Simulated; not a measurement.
# GaSb (F-43m): optical mode 2, singlet against strain, fitted and tested on a withheld row

The database entry behind the starting cell differs from later determinations by our own check (about 0.4 % long), so it need not match the best structure at ambient conditions.

System: GaSb (F-43m), 1 Ga and 1 Sb in the cell. From the study “GaSb (F-43m) under biaxial strain in the (111) plane”.

Method: DFT LDA, scalar-relativistic, plane waves, PAW; PAW set soft_1. Settings shared by all rows: cutoff 420 eV, 12×12×12 k-mesh, Gaussian occupations. At strain (%) 3 and 4 the gap on the mesh is under 0.05 eV, where mesh and smearing no longer suit, so these members are left out. These are harmonic frequencies at zero temperature: anharmonic shifts, linewidths and thermal expansion are left out. Spin-orbit coupling is left out, which can matter for the heavy elements here. The PAW files were made for PBE; the program adapts parts of them to the functional of the run, but their partial waves stay those of PBE, an approximation that was not tested in this session. Only the zone centre was solved, so an instability at another wavevector cannot show here. The k mesh is shifted off Γ, so the gap on the mesh misses a band edge that lies there.

Optical modes are counted from below at rest and tracked from member to member by their patterns, and modes that stay within 0.3 cm⁻¹ of each other stand once; labels, where given, are those at rest; members with a gap under 0.05 eV are left out; the edges not held and the atoms are relaxed in each cell; all runs use 12×12×12 k points and Gaussian smearing of 0.015 eV.

Computed values, one withheld:

| strain (%) | optical mode 2, singlet (cm⁻¹) |
| --- | --- |
| -4 | 236.74 |
| -3 | 233.59 |
| -2 | 230.75 |
| -1 | 228.21 |
| 0 | 225.81 |
| 1 | ? |
| 2 | 222.02 |

Q: What optical mode 2, singlet should the row at strain = 1 % hold? Fit a suitable law to the other rows.

**Law.** A mode that keeps its pattern shifts smoothly with strain, linearly at first; a parabola holds the slope and its change. In symbols, ω = c0 + c1 x + c2 x², x in %, with optical mode 2, singlet in cm⁻¹.

**Fit.** Least squares on 6 rows gives c0 = 225.846, c1 = -2.1846 and c2 = 0.13429.

| strain (%) | computed | fit | computed − fit |
| --- | --- | --- | --- |
| -4 | 236.74 | 236.733 | 0.007 |
| -3 | 233.59 | 233.608 | -0.018 |
| -2 | 230.75 | 230.752 | -0.002 |
| -1 | 228.21 | 228.165 | 0.045 |
| 0 | 225.81 | 225.846 | -0.036 |
| 2 | 222.02 | 222.014 | 0.006 |

At zero strain the mode shifts by -2.18 cm⁻¹, or -0.967 %, for each percent of strain.

**Prediction.** At strain = 1 % the law predicts 223.796 cm⁻¹. The computed value is 223.88 cm⁻¹, 0.084 above the prediction (under 0.1 % of it). The row lies between fitted rows, so this is an interpolation. The miss is 3.4 times the rms residual of the fit, 0.025.

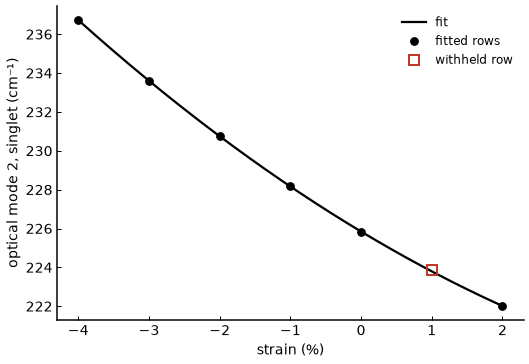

The rows, the fitted law and the withheld row.

Wall times in the study that this comes from, which may hold more runs than are used here (LDA, GaSb, 2 atoms, k-mesh 12×12×12, cutoff 420 eV), all on 4 threads of Arm Neoverse V1, shared host:

| run | runs | wall time |
| --- | --- | --- |
| cell relaxation | 8 | 9.3 to 25 s each |
| DFPT phonons | 7 | 38 to 42 s each |

[Hosts, paths, dates, database ids (printed as entryN), source tags and the programs' standing remarks are cut or masked in the printed files.]
